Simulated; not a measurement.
## Formation energy and levels of the substitutional impurity Sn_Zn in ZnO (P6_3mc)

Wanted: the transition levels of a substitutional impurity in ZnO (P6_3mc), from a cell of 72 host atoms with 1 Zn taken out and 1 Sn put in.

Calculated with an electronic-structure code; place-levels on r2SCAN runs: charge-transition levels and formation energies with image-charge correction and potential alignment at the atomic sites; PAW set soft_1.

The experiments to compare with:

“Band structure of ZnO from resonant x-ray emission spectroscopy” (2008, arxiv:0805.4641) quotes from earlier work for ZnO, wurtzite (bulk crystal): band gap (fundamental direct gap at Gamma, experimental literature value) 3.4 eV [Rounded literature value quoted in passing for comparison with theory; sample, method and …].

### 1. The structure

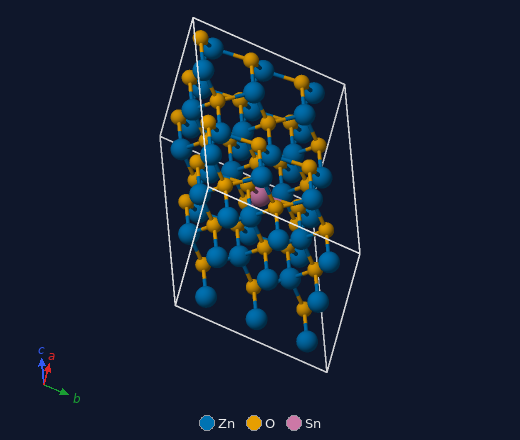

The starting structure, seen from a free direction (zinc blue, oxygen orange, tin pink). Some periodic images of atoms are drawn too.

The cell holds 72 atoms: 35 Zn, 36 O and 1 Sn. Its edges and angles: a = 9.705 Å, b = 9.705 Å, c = 10.424 Å, α = 90.0°, β = 90.0°, γ = 120.0°. It derives from ZnO (space group P6_3mc). Nearest the centre at fractional (0.444, 0.556, 0.500): Sn38 at 0.00 Å, O11 at 1.97 Å, O43 at 1.97 Å, O35 at 1.97 Å, O40 at 1.98 Å, Zn9 at 3.21 Å, Zn41 at 3.21 Å, Zn13 at 3.21 Å.

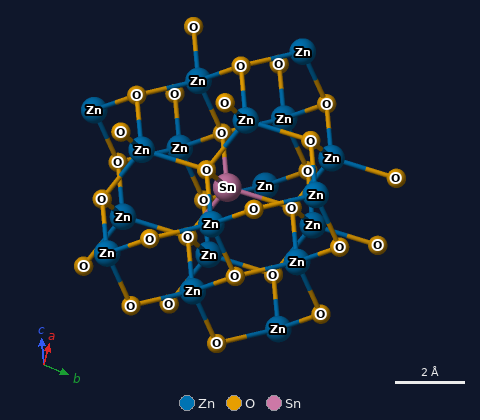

The atoms within 5 Å of the centre.

The host's dielectric constants go in as inputs: (5.30, 5.30, 5.34) for the electrons alone, (10.07, 10.07, 10.93) with the ions, from a response run on this crystal (DFPT, PBEsol) at that run's own cell.

The cell's shortest repeat is 9.7 Å.

### 2. The runs of each charge state

Levels follow from differences of total energies between charge states, each relaxed by itself.

Each atom starts 0.05 Å or so off its site in a random direction: a symmetric start keeps its symmetry, and would miss off-centre moves and Jahn–Teller distortions. Forces are taken at one point at (¼, ¼, ¼). The cell holds 1 electron more than the neutral one, with a uniform background that keeps it neutral on the whole. The electron count is odd, so at least one spin is unpaired; this run locks the moment at 1 μB.

The sampling was tested on the host first: at the k-points planned (1x1x1 shifted 0.25 0.25 0.25) its energy lies -0.008 eV an atom from the dense-mesh value, under the bound of 0.02 eV set for this test; that bounds the host's error, not the defect's.

One state's input; the others differ in charge, spin, start and seed, and in occupations where the table says so.

qm1_M1.relax/input.yaml reads:

```yaml
crystal:
  lattice:
    - [9.70468648, 0.0, 0.0]
    - [-4.85234324, 8.40450503, 0.0]
    - [0.0, 0.0, 10.424417]
  atoms:
    - { symbol: Zn, position: [0.22222222, 0.11111111, 0.25020876] }
    - { symbol: Zn, position: [0.11111111, 0.22222222, 0.00020876] }
[... 3 atom lines left out ...]
    - { symbol: Zn, position: [0.11111111, 0.22222222, 0.50020876] }
[... 2 atom lines left out ...]
    - { symbol: Zn, position: [0.22222222, 0.44444444, 0.25020876] }
[... 1 atom line left out ...]
    - { symbol: O, position: [0.22222222, 0.44444444, 0.43994624] }
[... 1 atom line left out ...]
    - { symbol: Zn, position: [0.22222222, 0.44444444, 0.75020876] }
    - { symbol: Zn, position: [0.11111111, 0.55555556, 0.50020876] }
[... 4 atom lines left out ...]
    - { symbol: O, position: [0.22222222, 0.77777778, 0.43994624] }
[... 10 atom lines left out ...]
    - { symbol: Zn, position: [0.44444444, 0.22222222, 0.50020876] }
[... 2 atom lines left out ...]
    - { symbol: Zn, position: [0.55555556, 0.44444444, 0.25020876] }
[... 1 atom line left out ...]
    - { symbol: O, position: [0.55555556, 0.44444444, 0.43994624] }
    - { symbol: O, position: [0.44444444, 0.55555556, 0.18994624] }
    - { symbol: Zn, position: [0.55555556, 0.44444444, 0.75020876] }
    - { symbol: Sn, position: [0.44444444, 0.55555556, 0.50020876] }
[... 1 atom line left out ...]
    - { symbol: O, position: [0.44444444, 0.55555556, 0.68994624] }
    - { symbol: Zn, position: [0.55555556, 0.77777778, 0.25020876] }
[... 1 atom line left out ...]
    - { symbol: O, position: [0.55555556, 0.77777778, 0.43994624] }
[... 1 atom line left out ...]
    - { symbol: Zn, position: [0.55555556, 0.77777778, 0.75020876] }
    - { symbol: Zn, position: [0.44444444, 0.88888889, 0.50020876] }
[... 15 atom lines left out ...]
    - { symbol: Zn, position: [0.77777778, 0.55555556, 0.50020876] }
[... 4 atom lines left out ...]
    - { symbol: O, position: [0.88888889, 0.77777778, 0.43994624] }
[... 2 atom lines left out ...]
    - { symbol: Zn, position: [0.77777778, 0.88888889, 0.50020876] }
[... 1 atom line left out ...]
    - { symbol: O, position: [0.77777778, 0.88888889, 0.68994624] }
  host:
    repeats: [3, 3, 2]
    atoms:
      - { symbol: Zn, position: [0.66666667, 0.33333333, 0.50041752] }
      - { symbol: Zn, position: [0.33333333, 0.66666667, 0.00041752] }
      - { symbol: O, position: [0.66666667, 0.33333333, 0.87989248] }
      - { symbol: O, position: [0.33333333, 0.66666667, 0.37989248] }
total_charge: -1
basis:
  ecutwfc: 500
  xc_grid: 2
hamiltonian:
  xc: r2scan
  pseudopotentials: { kind: paw, paw: { folder: soft_1 } }
kpoints:
  mp_grid: { grid: [1, 1, 1], shift: [0.25, 0.25, 0.25] }
magnetization:
  spin_polarized: true
  initial_magnetization: 1
  spin_locking: { lock_magnetization: hard }
scf:
  occupations: { method: fixed }
  max_iter: 100
output:
  forces: true
  charged_corrections:
    epsilon: [5.3, 5.3, 5.34]
    static_epsilon: [10.07, 10.07, 10.93]
    defect_position: [0.444444, 0.555556, 0.500209]
relax:
  f_tol: 0.02
  max_steps: 80
  random_displacement: { amplitude: 0.05, seed: 1752 }
checkpoint:
  write: "../qm1_M1.relax.run"
  compress: false
  write_wavefunctions: true
  write_every: 100000
```

Started as:

```sh
> dft run input.yaml --threads 4 --pin off --max-ram 15073MiB --backend cpu --events-out ev --progress --plain --runs-dir out
```

Defect states can disperse in a cell of this size, so the energy is taken again at a 2×2×2 shifted mesh, on the relaxed structure.

The run of this state that the levels use, under r2SCAN:

qm1_M1.point/input.yaml reads:

```yaml
crystal:
  checkpoint: "../qm1_M1.relax.run"
  host: checkpoint
total_charge: -1
basis:
  ecutwfc: 500
  xc_grid: 2
hamiltonian:
  xc: r2scan
  pseudopotentials: { kind: paw, paw: { folder: soft_1 } }
kpoints:
  mp_grid: { grid: [2, 2, 2], shift: [0.5, 0.5, 0.5] }
magnetization:
  spin_polarized: true
  initial_magnetization: 1
  spin_locking: { lock_magnetization: hard }
scf:
  occupations: { method: fermi_dirac, width: 0.01 }
  max_iter: 100
output:
  forces: true
  eigenvalues: true
  charged_corrections:
    epsilon: [5.3, 5.3, 5.34]
    static_epsilon: [10.07, 10.07, 10.93]
    defect_position: [0.444444, 0.555556, 0.500209]
  eigenstates: { localisation: true }
  populations: true
  efg: {}
checkpoint:
  read: "../qm1_M1.relax.run"
  write: "../qm1_M1.point.run"
  compress: false
  write_wavefunctions: false
  write_every: 100000
```

Relaxations under r2SCAN at one point at (¼, ¼, ¼); times on 4 threads of Arm Neoverse V1, shared host:

```csv
charge,moment (μB),occupations,outcome,steps,largest displacement against the far atoms (Å),time
−1,1,fixed,converged,11,0.82,14 min
0,0,fixed,converged,9,0.75,5.2 min
+1,1,fixed,converged,5,0.11,7.5 min
+2,0,fixed,converged,5,0.12,3.2 min
```

Single points under r2SCAN at a 2×2×2 shifted mesh; times on 4 threads of Arm Neoverse V1, shared host:

```
charge  moment (μB)  occupations    outcome     time
    −1            1  fermi-dirac  converged  9.1 min
     0            0  fermi-dirac  converged  3.9 min
    +1            1  fermi-dirac  converged  9.8 min
    +2            0  fermi-dirac  converged  3.4 min
```

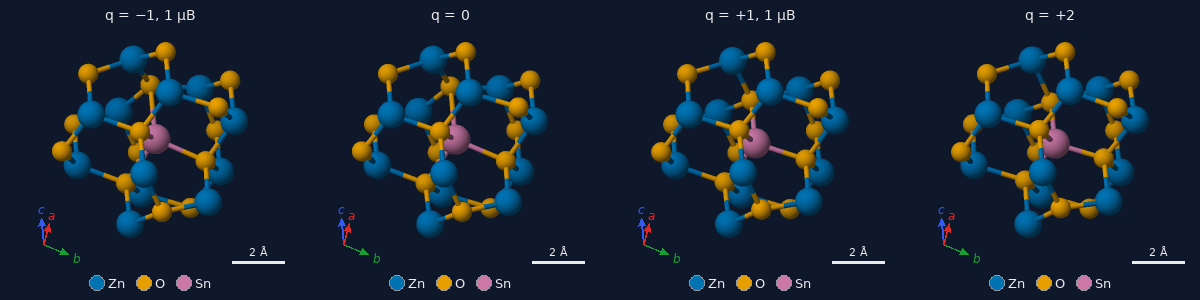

The structures near the centre after relaxation with r2SCAN, by charge.

Distances (Å) from Sn38 to the nearest atoms after relaxation with r2SCAN:

| charge | moment (μB) | 1. | 2. | 3. | 4. | 5. | 6. |
| --- | --- | --- | --- | --- | --- | --- | --- |
| −1 | 1 | O 2.13 | O 2.13 | O 2.13 | O 2.63 | Zn 3.19 | Zn 3.21 |
| 0 | 0 | O 2.13 | O 2.13 | O 2.13 | O 2.57 | Zn 3.21 | Zn 3.21 |
| +1 | 1 | O 2.05 | O 2.05 | O 2.05 | O 2.07 | O 3.21 | Zn 3.29 |
| +2 | 0 | O 1.97 | O 1.97 | O 1.97 | O 1.98 | O 3.12 | Zn 3.31 |

### 3. Levels against the band edges, r2SCAN

A charged cell interacts with its images and the background, and its potential has another zero than the host's. place-levels removes the first by a point-charge model, screened by the static dielectric constant since the ions have relaxed around the charge, and the second by comparing potentials at atoms far from the defect.

The host is a run of the defect-free crystal in the same cutoffs, grids and k-points, so that basis and sampling errors cancel in part in the differences. The host is run in a cell of 4 atoms on a matching mesh. Its band edges are searched through the zone by a band path, so the gap is smaller than, or equal to, that on the mesh. Chemical potentials are energies per atom of Zn (hcp) and Sn (alpha-Sn (diamond)), run with the same functional and cutoff.

levels.point.yaml reads:

```yaml
host:
  run: host.point.run
states: [qm1_M1.point.run, q0.point.run, qp1_M1.point.run, qp2.point.run]
geometry_from:
  qm1_M1.point.run: qm1_M1.relax.run
  q0.point.run: q0.relax.run
  qp1_M1.point.run: qp1_M1.relax.run
  qp2.point.run: qp2.relax.run
  host.point.run: host.relax.run
chemical_potentials:
  Zn:
    energy: -3325.676395
    dataset: "<sha256 of the dataset>"
  Sn:
    energy: -6038.703821
    dataset: <sha256 of the dataset>
epsilon: [5.3, 5.3, 5.34]
static_epsilon: [10.07, 10.07, 10.93]
vertical:
  - { from: qm1_M1.point.run, to: qm1_M1.point_neutral.run }
  - { from: qp1_M1.point.run, to: qp1_M1.point_neutral.run }
  - { from: qp2.point.run, to: qp2.point_neutral.run }
```

Started as:

```sh
> dft place-levels levels.point.yaml -- --threads 4 --pin off --max-ram 15073MiB
```

Numbers of over 12 decimals in the logs are rounded to 6 here.

Log:

```text
[... repeated set-up lines and file paths are left out, and long positions are rounded to six places ...]
(+2/+1) 1.342 eV above the valence edge, in the conduction band
(+1/0) 1.644 eV above the valence edge, in the conduction band; not on the lower envelope
(0/-1) 1.272 eV above the valence edge (+2.630 eV without the band-filling correction), in the conduction band; not on the lower envelope
(+1/-1) 1.458 eV above the valence edge (+2.137 eV without the band-filling correction), in the conduction band: charges between them are lowest nowhere
formation energy of charge +2: -0.974 eV with the Fermi level at the valence edge
formation energy of charge +1: +0.368 eV with the Fermi level at the valence edge
formation energy of charge 0: +2.012 eV with the Fermi level at the valence edge
formation energy of charge -1: +3.284 eV with the Fermi level at the valence edge
vertical -1 to 0: no energy, since no alignment is typed
  the change from vertical[0].from (qm1_M1.point.run) to vertical[0].to (qm1_M1.point_neutral.run): by its potential at epsilon [5.3, 5.3, 5.34] it stands at 0.993 0.007 0.590, with an rms radius of about 5.8 Å (3.2 3.2 3.7 Å across the planes of the cell's [...]
vertical +1 to 0: no energy, since no alignment is typed
  the change from vertical[1].from (qp1_M1.point.run) to vertical[1].to (qp1_M1.point_neutral.run): by its spins about the atoms it stands at 0.457 0.543 0.498, with an rms radius of about 3.4 Å (1.9 1.9 2.1 Å across the planes of the cell's vectors); [...]
vertical +2 to 0: no energy, since no alignment is typed
  the change from vertical[2].from (qp2.point.run) to vertical[2].to (qp2.point_neutral.run): by its potential at epsilon [5.3, 5.3, 5.34] it stands at 0.454 0.545 0.502, with an rms radius of about 4.1 Å (2.2 2.2 2.6 Å across the planes of the cell's [...]
  edges by r2scan, gap 1.235 eV; the host is sampled to repeats of 19.41 Å
  the defect's cells are sampled to repeats of 19.41 Å, like sampling
  charge +2: -142945.4147 eV with its correction of +1.201 eV, at epsilon [10.07, 10.07, 10.93], aligned at sites: +0.1820 eV, mean over 33 atomic sites at or beyond 4.85 Å from the defect at [0.4444, 0.5556, 0.5002], with +0.000000 for the charge's moments [...]
  charge +1: -142937.1548 eV with its correction of +0.446 eV, at epsilon [10.07, 10.07, 10.93], aligned at sites: +0.2371 eV, mean over 33 atomic sites at or beyond 4.85 Å from the defect at [0.4444, 0.5556, 0.5002], with +0.000000 for the charge's moments [...]
  charge 0: +0.000 eV for its dipole among its images, +0.000 omitted
  charge -1: -142919.0458 eV with its correction of -0.114 eV, at epsilon [10.07, 10.07, 10.93], aligned at sites: +0.3235 eV, mean over 33 atomic sites at or beyond 4.85 Å from the defect at [0.4444, 0.5556, 0.5002], with -0.039977 for the charge's moments [...]
  of states[3] (qp2.point.run): it parts from the run at its places by a charge that spreads by about 2.2 Å along one vector (1.5 Å or more is wide), by its potential at epsilon [5.3, 5.3, 5.34], taken for that of held ions (one typed too small widens it), [...]
  of states[2] (qp1_M1.point.run): it parts from the run at its places by a charge that spreads by about 1.9 Å along one vector (1.5 Å or more is wide), by the spins about the atoms, where the cell does not tell a trapped carrier from a band state. [...]
  of states[1] (q0.point.run): its displacements don't fall off away from the defect: farther atoms stand 0.04 Å off the host's places. [...]
  of states[0] (qm1_M1.point.run): it parts from the run at its places by a charge that spreads by about 3.2 Å along one vector (1.5 Å or more is wide), by its potential at epsilon [5.3, 5.3, 5.34], taken for that of held ions (one typed too small widens it), [...]
  of vertical[0].from (qm1_M1.point.run): its displacements don't fall off away from the defect: farther atoms stand 0.046 Å off the host's places. [...]
  of vertical[0].to (qm1_M1.point_neutral.run): its displacements don't fall off away from the defect: farther atoms stand 0.046 Å off the host's places. [...]
  of vertical[1].from (qp1_M1.point.run): its displacements don't fall off away from the defect: farther atoms stand 0.018 Å off the host's places. [...]
  of vertical[1].to (qp1_M1.point_neutral.run): its displacements don't fall off away from the defect: farther atoms stand 0.018 Å off the host's places. [...]
  of vertical[2].from (qp2.point.run): its displacements don't fall off away from the defect: farther atoms stand 0.019 Å off the host's places. [...]
  of vertical[2].to (qp2.point_neutral.run): its displacements don't fall off away from the defect: farther atoms stand 0.019 Å off the host's places. [...]
```

The job ended after 0.5 s (4 threads of Arm Neoverse V1, shared host).

Levels between the charges placed, in eV above the valence top:

```csv
,gap (eV),(+2/+1),(+1/0),(0/−1)
r2SCAN,1.23,1.34,1.64,1.27
```

Corrections by state:

```csv
charge,moment (μB),image terms and alignment (eV),band filling (eV),ε used,"over the lowest of its charge, as the program ranks them, band filling apart (eV)"
+2,0.0,1.201,-,"principal values (10.07, 10.07, 10.93)",0.000
+1,1.0,0.446,-,"principal values (10.07, 10.07, 10.93)",0.000
0,0.0,0.000,-,-,0.000
−1,1.0,-0.114,-1.358,"principal values (10.07, 10.07, 10.93)",0.000
```

The charged structures listed were also run neutral, and place-levels reads from each pair, by the potential or the spins, how wide the charge is by which they differ; that can be the carrier of either run.

```
charge  rms radius (Å)  spread where it is widest against the cell (Å)  wide from (Å)  reading
    +2             4.1                                            2.22           1.46     wide
    +1             3.4                                            1.90           1.46     wide
    −1             5.8                                            3.18           1.46     wide
```

The neutral runs of these pairs need not share the spin of the lowest neutral state, and very wide values only mean spread over the cell.

From the program's caveats on the states, each cut to its opening words:

- charge +2: it parts from the run at its places by a charge that spreads by about 2.2 Å along one vector (1.5 Å or more is wide), by its potential at epsilon [5.3, 5.3, [...]
- charge +2: its displacements don't fall off away from the defect: farther atoms stand 0.019 Å off the host's places
- charge +1 (1 μB): it parts from the run at its places by a charge that spreads by about 1.9 Å along one vector (1.5 Å or more is wide), by the spins about the atoms, where the [...]
- charge +1 (1 μB): its displacements don't fall off away from the defect: farther atoms stand 0.018 Å off the host's places
- charge +1 (1 μB): its moments are held at its close (magnetization.spin_locking), by a field of 0.026 eV a Bohr magneton, and its energy and levels are of the state that this [...]
- charge +1 (1 μB), −1 (1 μB): flagged: stability check not made
- charge 0: its displacements don't fall off away from the defect: farther atoms stand 0.04 Å off the host's places
- charge −1 (1 μB): it parts from the run at its places by a charge that spreads by about 3.2 Å along one vector (1.5 Å or more is wide), by its potential at epsilon [5.3, 5.3, [...]
- charge −1 (1 μB): a band-filling correction moves a carrier to the host's band edge, which changes its energy by -1.358 eV
- charge −1 (1 μB): its displacements don't fall off away from the defect: farther atoms stand 0.046 Å off the host's places
- charge −1 (1 μB): its moments are held at its close (magnetization.spin_locking), by a field of 0.160 eV a Bohr magneton, and its energy and levels are of the state that this [...]

The host's formation energy from the elements is -1.633 eV per atom; it sets how far the chemical potentials can move.

(Continued in part 2 of 2.)

[Logs are printed without paths, hosts, clocks, repeated set-up lines and the standing remarks that a program may print on its own settings, such as how far it seeks lower states.]

[Hosts, paths, dates, database ids (printed as entryN), source tags and the programs' standing remarks are cut or masked in the printed files.]

[Where a table of states has a column of steps, it counts the stored structures, which are thinned; the runs took as many ionic steps or more.]

[A defect's name tells the site on which it was built; relaxed atoms can leave that site.]

[For some hosts the program warned that the k-mesh of the response run may be too coarse for force constants and the static dielectric constant; such warnings are not shown here.]
